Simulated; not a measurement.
## How well the gap of FeAs2 (Lollingite) can be computed

The study climbs from cheap functionals to G0W0 on FeAs2 (Lollingite) and then asks what each convergence step is worth.

Method: density functionals, hybrids, G0W0, plane waves, PAW.

**The experiments to reproduce.**

- Gap 200 meV: transport activation gap from resistivity above 200 K; electrical resistivity, thermal activation fit; bulk crystal (single crystal grown by chemical vapor transport) (“Highly Dispersive Electron Relaxation and Colossal Thermoelectricity in the Correlated Semiconductor FeSb2”, 2013, arxiv:1309.3048).

This is a report of a sequence of runs, with most program output left out.

In doubt: one-shot GW on d or f shells is unsure (steps 7, 8, 9, 10), so the values of those runs are not to be relied on.

**1. Starting point**

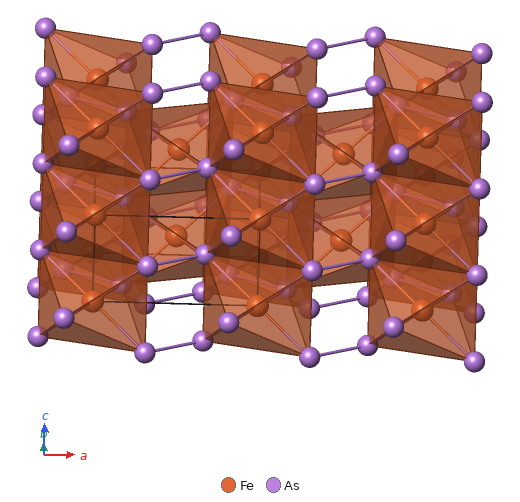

The cell as given, slightly off an axis (iron orange, arsenic purple). 2×1×2 cells are drawn. Some periodic images of atoms are drawn too.

The cell and positions come from the Crystallography Open Database and are kept as given unless a step says otherwise. The default PAW set here is soft_2. Its files were made with PBE.

**2. LDA bands**

Levels along a band path, at the cheap level, show where the edges lie and whether the meshes to come will hold them.

This step: DFT, LDA, plane waves, PAW.

Input file input.yaml:

```yaml
crystal:
  lattice:
    - [5.3012, 0.0, 0.0]
    - [0.0, 5.9858, 0.0]
    - [0.0, 0.0, 2.8822]
  atoms:
    - { symbol: Fe, position: [0.0, 0.0, 0.0] }
    - { symbol: Fe, position: [0.5, 0.5, 0.5] }
    - { symbol: As, position: [0.1763, 0.3624, 0.0] }
    - { symbol: As, position: [0.8237, 0.6376, 0.0] }
    - { symbol: As, position: [0.6763, 0.1376, 0.5] }
    - { symbol: As, position: [0.3237, 0.8624, 0.5] }
kpoints:
  mp_grid: { grid: [4, 4, 8] }
  band_path:
    path:
      - [[0.0, 0.0, 0.0], [0.5, 0.0, 0.0], [0.5, 0.5, 0.0], [0.0, 0.5, 0.0], [0.0, 0.0, 0.0], [0.0, 0.0, 0.5], [0.5, 0.0, 0.5], [0.5, 0.5, 0.5], [0.0, 0.5, 0.5], [0.0, 0.0, 0.5]]
      - [[0.5, 0.0, 0.0], [0.5, 0.0, 0.5]]
      - [[0.0, 0.5, 0.0], [0.0, 0.5, 0.5]]
      - [[0.5, 0.5, 0.0], [0.5, 0.5, 0.5]]
    npoints: 10
hamiltonian:
  xc: lda
scf:
  occupations: { method: fermi_dirac, width: 0.02 }
  n_extra_bands: 6
output:
  eigenvalues: true
  write_density: true
  write_potential: true
  elf: true
  volumetric_format: npy
```

Command:

```console
$ dft run input.yaml --threads 3 --pin off --max-ram 92160MiB --backend cuda --events-out ev --progress --plain --runs-dir out --devices 1 --max-vram 13GiB  # rebuilt from the run's record
```

Run time: 11 s. Hardware: 1 × NVIDIA H100 80GB HBM3 (shared by 6 runs) with 3 threads of AMD EPYC 7R13 (Zen 3), shared host; peak memory 0.97 GiB.

This step gave:

| Item | Value |
| --- | --- |
| filled bands | 46 |
| gap | 0.2385 eV |
| valence top at | k = (0.000, 0.500, 0.200) |
| conduction bottom at | k = (0.000, 0.000, 0.300) |
| least direct gap | 0.4331 eV |

The gap is indirect, with the least direct gap 0.19 eV higher.

Electronic bands along the path, in eV, zero at the top of the highest nominally filled band:

```
    point  band 43  band 44  band 45  band 46  band 47  band 48  band 49  band 50
        Γ    -0.56    -0.21    -0.15    -0.07     1.60     2.46     4.19     4.70
        X    -0.59    -0.59    -0.16    -0.16     3.16     3.16     3.59     3.59
        S    -1.03    -1.03    -0.11    -0.11     1.32     1.32     4.33     4.33
        Y    -0.24    -0.24    -0.20    -0.20     2.39     2.39     2.91     2.91
        Γ    -0.56    -0.21    -0.15    -0.07     1.60     2.46     4.19     4.70
        Z    -0.92    -0.92    -0.32    -0.32     0.53     0.53     1.85     1.85
        U    -0.91    -0.91    -0.45    -0.45     0.80     0.80     1.76     1.76
        R    -0.80    -0.80    -0.03    -0.03     0.56     0.56     2.43     2.43
        T    -0.94    -0.94    -0.39    -0.39     0.50     0.50     0.85     0.85
        Z    -0.92    -0.92    -0.32    -0.32     0.53     0.53     1.85     1.85
jump to X    -0.59    -0.59    -0.16    -0.16     3.16     3.16     3.59     3.59
        U    -0.91    -0.91    -0.45    -0.45     0.80     0.80     1.76     1.76
jump to Y    -0.24    -0.24    -0.20    -0.20     2.39     2.39     2.91     2.91
        T    -0.94    -0.94    -0.39    -0.39     0.50     0.50     0.85     0.85
jump to S    -1.03    -1.03    -0.11    -0.11     1.32     1.32     4.33     4.33
        R    -0.80    -0.80    -0.03    -0.03     0.56     0.56     2.43     2.43
```

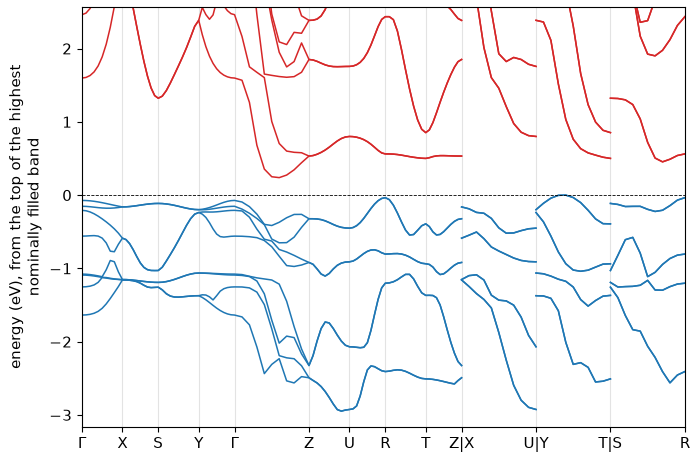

Electronic bands along the path; lines of filled and empty bands in two colours.

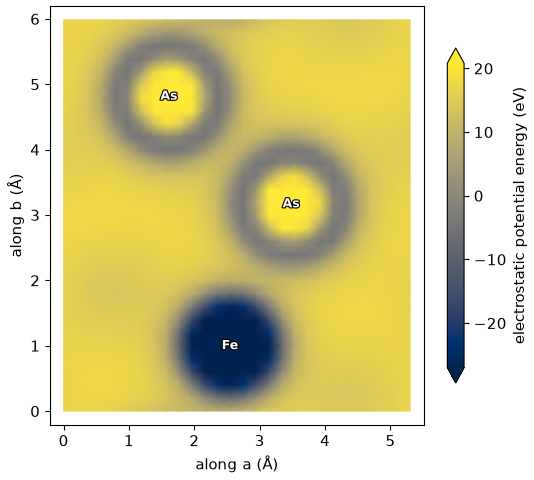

Electrostatic potential energy in the ab plane at fractional z = 0.000, with atoms of Fe and As within 0.2 Å of it. With pseudopotentials it is smooth inside the atoms' cores, unlike the true potential. The map starts off the cell's origin, so that atoms lie inside it.

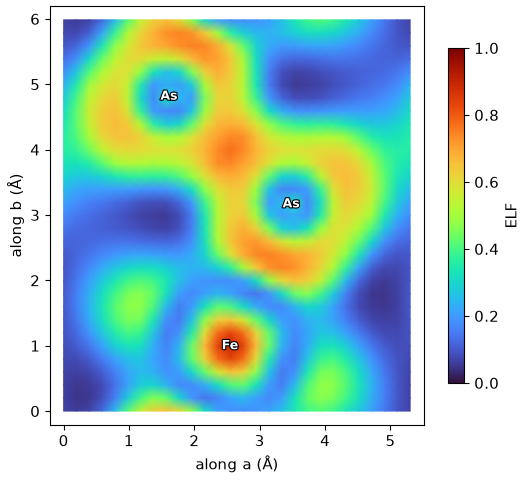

ELF in the ab plane at fractional z = 0.000, with atoms of Fe and As within 0.2 Å of it. It is the smooth field of the valence electrons, not physical close to the nuclei. The map starts off the cell's origin, so that atoms lie inside it.

**3. LDA+SOC**

Spin-orbit coupling can split or shift the edges; a non-collinear run measures by how much.

This step: DFT, LDA with spin-orbit coupling, plane waves, PAW.

input.yaml, the sections that differ from step 2:

```yaml
kpoints:
  mp_grid: { grid: [4, 4, 8] }
  band_path:
    path:
      - [0.0, 0.0, 0.0]
      - [0.5, 0.0, 0.0]
      - [0.5, 0.5, 0.0]
      - [0.0, 0.5, 0.0]
      - [0.0, 0.0, 0.5]
      - [0.5, 0.0, 0.5]
      - [0.5, 0.5, 0.5]
      - [0.0, 0.5, 0.5]
      - [0.0, 0.5, 0.2]
      - [0.0, 0.0, 0.3]
      - [0.0, 0.25, 0.25]
    npoints: 1
scf:
  occupations: { method: fermi_dirac, width: 0.02 }
  n_extra_bands: 12
magnetization:
  noncollinear: true
  spin_orbit: true
# crystal, hamiltonian, output: as in step 2
```

Elapsed: 14 s, on 1 × NVIDIA H100 80GB HBM3 (shared by 6 runs) with 3 threads; peak memory 1.3 GiB; 32 s of CPU time.

This step gave:

| Item | Value |
| --- | --- |
| gap | 0.2263 eV |
| valence top at | k = (0.000, 0.500, 0.200) |
| conduction bottom at | k = (0.000, 0.000, 0.300) |
| least direct gap | 0.4334 eV |

The gap stands −0.01 eV against LDA.

**4. r2SCAN**

The meta-GGA depends on the orbitals through the kinetic-energy density, which usually opens the gap somewhat.

This step: DFT, r2SCAN, plane waves, PAW.

Edit input.yaml of step 3 so:

```diff
@@ -29,14 +29,7 @@
 hamiltonian:
-  xc: lda
+  xc: r2scan
 scf:
-  occupations: { method: fermi_dirac, width: 0.02 }
-  n_extra_bands: 12
-magnetization:
-  noncollinear: true
-  spin_orbit: true
+  occupations: { method: fixed }
+  n_extra_bands: 6
 output:
   eigenvalues: true
-  write_density: true
-  write_potential: true
-  elf: true
-  volumetric_format: npy
```

The job ended after 7.7 s (1 × NVIDIA H100 80GB HBM3 (shared by 6 runs) with 3 threads; peak memory 1.1 GiB).

Numbers from this step:

```
gap                  : 0.5328 eV
valence top at       : k = (0.000, 0.500, 0.200)
conduction bottom at : k = (0.000, 0.000, 0.250)
least direct gap     : 0.6936 eV
```

The gap stands +0.29 eV against LDA.

**5. HSE06**

HSE06 mixes in a quarter of exact exchange at short range. Exchange couples all pairs of k points, which makes a full band path dear, so levels are read on the mesh and at chosen points.

This step: DFT, HSE06, plane waves, PAW.

Edit input.yaml of step 4 so:

```diff
@@ -13,3 +13,3 @@
 kpoints:
-  mp_grid: { grid: [4, 4, 8] }
+  mp_grid: { grid: [4, 4, 6] }
   band_path:
@@ -29,3 +29,3 @@
 hamiltonian:
-  xc: r2scan
+  xc: hse06
 scf:
@@ -35 +35,5 @@
   eigenvalues: true
+  write_density: true
+  write_potential: true
+  elf: true
+  volumetric_format: npy
```

It took 43 s on 1 × NVIDIA H100 80GB HBM3 (shared by 6 runs) with 3 threads; peak memory 1.8 GiB; 92 s of CPU time.

Numbers from this step:

| Property | Result |
| --- | --- |
| gap | 1.420 eV |
| valence top at | R |
| conduction bottom at | k = (0.000, 0.250, 0.250) |
| least direct gap | 1.707 eV |

The gap stands +1.18 eV against LDA, and the valence top moves to (0.500, 0.500, 0.500), and the conduction bottom moves to (0.000, 0.250, 0.250).

**6. Dielectric tensor**

The response to a uniform field gives ε∞, a yardstick for the screening that GW builds on its mesh.

This step: dielectric response by perturbation theory, LDA, plane waves, PAW.

Input file input.yaml:

```yaml
crystal:
  lattice:
    - [5.3012, 0.0, 0.0]
    - [0.0, 5.9858, 0.0]
    - [0.0, 0.0, 2.8822]
  atoms:
    - { symbol: Fe, position: [0.0, 0.0, 0.0] }
    - { symbol: Fe, position: [0.5, 0.5, 0.5] }
    - { symbol: As, position: [0.1763, 0.3624, 0.0] }
    - { symbol: As, position: [0.8237, 0.6376, 0.0] }
    - { symbol: As, position: [0.6763, 0.1376, 0.5] }
    - { symbol: As, position: [0.3237, 0.8624, 0.5] }
kpoints:
  mp_grid: { grid: [4, 4, 8] }
hamiltonian:
  xc: lda
scf:
  occupations: { method: fixed }
dielectric: {}
```

Wall time 85 s (1 × NVIDIA H100 80GB HBM3 (shared by 6 runs) with 3 threads); peak memory 3.9 GiB; 3.3 min of CPU time.

Numbers from this step:

```yaml
stated_error_of_eps_infinity: 0.21
```

One over ε∞ averages 0.03, well under the quarter of exact exchange in PBE0, which by this rule of thumb may open the gap too far, though a start with so narrow a gap overstates ε∞.

High-frequency dielectric tensor:

```
28.23  0.00  0.00
 0.00 40.77  0.00
 0.00  0.00 25.54
```

**7. G0W0, 4×4×6 mesh, 119 empty bands, screening to 69 eV**

G0W0 replaces the xc potential by the self-energy, built once from these orbitals. Only a window of levels is corrected, while the sums run over the empty bands that the input names.

This step: G0W0 on LDA, plane waves, PAW.

Edit input.yaml of step 6 so:

```diff
@@ -13,3 +13,3 @@
 kpoints:
-  mp_grid: { grid: [4, 4, 8] }
+  mp_grid: { grid: [4, 4, 6] }
 hamiltonian:
@@ -18,2 +18,7 @@
   occupations: { method: fixed }
-dielectric: {}
+gw:
+  n_empty_bands: 119
+  ecut_chi: 69
+  qp_bands: [v2, c2]
+  qp_kpoints: band_edges
+  screening: { model: contour_deformation }
```

Elapsed: 47 s, on 1 × NVIDIA H100 80GB HBM3 (shared by 6 runs) with 3 threads; peak memory 1.4 GiB; 84 s of CPU time.

Numbers from this step:

```yaml
bands_summed: 165
rpa_eps_infinity_on_this_mesh_eigenvalues: 26.35, 28.74, 41.69
plane_waves_in_the_screening_matrix: 113
g0w0_gap_on_the_mesh: 0.5066 eV
k_of_the_valence_top: 0, 0.25, 0.1667
k_of_the_conduction_bottom: 0, 0, 0.1667
starting_gap_on_the_mesh: 0.2540 eV
least_direct_g0w0_gap_on_the_computed_points: 0.6840 eV
```

The gap on the mesh goes from 0.25 eV to 0.51 eV, a correction of +0.25 eV, though a band edge has moved to another state.

**8. G0W0, 4×4×6 mesh, 336 empty bands, screening to 138 eV**

Bands and screening cutoff are moved together, since each hides the error of the other.

Edit input.yaml of step 7 so:

```diff
@@ -19,4 +19,4 @@
 gw:
-  n_empty_bands: 119
-  ecut_chi: 69
+  n_empty_bands: 336
+  ecut_chi: 138
   qp_bands: [v2, c2]
```

Elapsed: 2.6 min, on 1 × NVIDIA H100 80GB HBM3 (shared by 6 runs) with 3 threads; peak memory 2.3 GiB; 4.7 min of CPU time.

This step gave:

| Property | Result |
| --- | --- |
| bands summed | 382 |
| RPA ε∞ on this mesh (eigenvalues) | 26.01, 28.52, 41.40 |
| plane waves in the screening matrix | 337 |
| G0W0 gap on the mesh | 0.3606 eV |
| k of the valence top | 0, 0, 0 |
| k of the conduction bottom | 0, 0, 0.1667 |
| starting gap on the mesh | 0.2540 eV |
| least direct G0W0 gap on the computed points | 0.6146 eV |

Against the run with 4×4×6 mesh, 119 empty bands, screening to 69 eV, the gap moves by −0.15 eV.

**9. G0W0, 4×4×6 mesh, 724 empty bands, screening to 230 eV**

Edit input.yaml of step 8 so:

```diff
@@ -19,4 +19,4 @@
 gw:
-  n_empty_bands: 336
-  ecut_chi: 138
+  n_empty_bands: 724
+  ecut_chi: 230.0
   qp_bands: [v2, c2]
```

Elapsed: 4.8 min, on 1 × NVIDIA H100 80GB HBM3 (shared by 6 runs) with 3 threads; peak memory 5.4 GiB; 8.7 min of CPU time.

Numbers from this step:

```yaml
bands_summed: 770
rpa_eps_infinity_on_this_mesh_eigenvalues: 25.89, 28.44, 41.29
plane_waves_in_the_screening_matrix: 757
q_points_in_the_mesh: 96
g0w0_gap_on_the_mesh: 0.3436 eV
k_of_the_valence_top: 0, 0, 0
k_of_the_conduction_bottom: 0, 0, 0.1667
starting_gap_on_the_mesh: 0.2540 eV
z_at_the_valence_top: 0.6078
z_at_the_conduction_bottom: 0.6760
least_direct_g0w0_gap_on_the_computed_points: 0.5977 eV
```

Against the run with 4×4×6 mesh, 336 empty bands, screening to 138 eV, the gap moves by −0.017 eV.

Limits: finite bands, cutoff and mesh; mesh may overstate the screening; no spin polarisation; d states lean on the start; no spin-orbit coupling; coarse k mesh. v1 is the top filled band, c1 the lowest empty one. Levels before and after the correction, in eV, zero at the valence-band top of each column:

```
           conduction bottom  valence top
Kohn-Sham               0.25         0.00
     G0W0               0.34         0.00
```

```
                    level  occupation  energy (eV)
Kohn-Sham            Γ v2           2       -0.158
Kohn-Sham            Γ v1           2       -0.077
Kohn-Sham            Γ c1           0        1.595
Kohn-Sham            Γ c2           0        2.463
Kohn-Sham  (0 0 0.167) v2           2       -0.351
Kohn-Sham  (0 0 0.167) v1           2       -0.307
Kohn-Sham  (0 0 0.167) c1           0        0.536
Kohn-Sham  (0 0 0.167) c2           0        1.664
     G0W0            Γ v2           2       -0.090
     G0W0            Γ v1           2        0.000
     G0W0            Γ c1           0        1.733
     G0W0            Γ c2           0        1.835
     G0W0  (0 0 0.167) v2           2       -0.321
     G0W0  (0 0 0.167) v1           2       -0.280
     G0W0  (0 0 0.167) c1           0        0.344
     G0W0  (0 0 0.167) c2           0        1.735
```

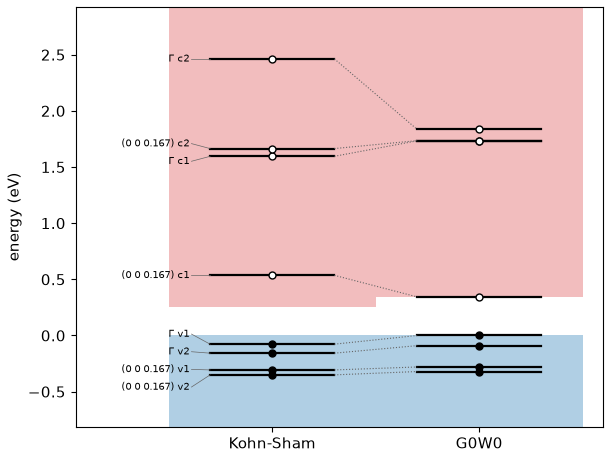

Levels before and after the correction. Shaded: valence and conduction bands. Filled marks are occupied levels, open marks empty ones.

How the two edges are built up, in eV (the quasiparticle level is the starting level plus Σx plus Σc less Vxc):

```
      run               edge  start      Σx     Σc     Vxc     Z     QP
165 bands        valence top  14.18  -32.43   4.50  -28.97  0.65  15.22
165 bands  conduction bottom  14.78  -20.23  -2.46  -23.63  0.69  15.73
382 bands        valence top  14.16  -35.29   5.65  -30.54  0.62  15.06
382 bands  conduction bottom  14.78  -20.23  -2.76  -23.63  0.68  15.42
770 bands        valence top  14.16  -35.29   5.55  -30.54  0.61  14.95
770 bands  conduction bottom  14.78  -20.23  -2.89  -23.63  0.68  15.30
```

 Where G0W0 reorders the edges (165 bands, 382 bands and 770 bands), the two states listed lie further apart at the start than the starting gap.

**10. G0W0@LDA, 2×2×4 mesh, 336 empty bands, screening to 138 eV**

A second mesh at equal bands and cutoff isolates the sampling error. Bands and cutoff differ from the step before, so it is read against an earlier run that matches them.

Edit input.yaml of step 9 so:

```diff
@@ -13,3 +13,3 @@
 kpoints:
-  mp_grid: { grid: [4, 4, 6] }
+  mp_grid: { grid: [2, 2, 4] }
 hamiltonian:
@@ -19,4 +19,4 @@
 gw:
-  n_empty_bands: 724
-  ecut_chi: 230.0
+  n_empty_bands: 336
+  ecut_chi: 138
   qp_bands: [v2, c2]
```

Wall time 24 s (1 × NVIDIA H100 80GB HBM3 (shared by 6 runs) with 3 threads); peak memory 1.5 GiB; 46 s of CPU time.

This step gave:

```yaml
bands_summed: 382
rpa_eps_infinity_on_this_mesh_eigenvalues: 24.50, 40.19, 59.49
plane_waves_in_the_screening_matrix: 337
g0w0_gap_on_the_mesh: 0.3049 eV
k_of_the_valence_top: 0, 0, 0
k_of_the_conduction_bottom: 0, 0, 0.25
starting_gap_on_the_mesh: 0.2507 eV
least_direct_g0w0_gap_on_the_computed_points: 0.6560 eV
```

Against the run with 4×4×6 mesh, 336 empty bands, screening to 138 eV, the gap moves by −0.06 eV. A band edge is found at another k point on this mesh.

(Part 1 of 2 ends here.)

[Paths, hosts, dates, memory and timing lines, banners, echoed tables and standing remarks are left out of the program output.]

[Logs are printed without paths, hosts, clocks, repeated set-up lines and the standing remarks that a program may print on its own settings, such as how far it seeks lower states.]

[Runs of the session that timed out or met a known fault of the program may be left out.]

[Cells called generated may have been cut or substituted from an entry of the Crystallography Open Database or the Materials Project.]

[Hosts, paths, dates, database ids (printed as entryN), source tags and the programs' standing remarks are cut or masked in the printed files.]
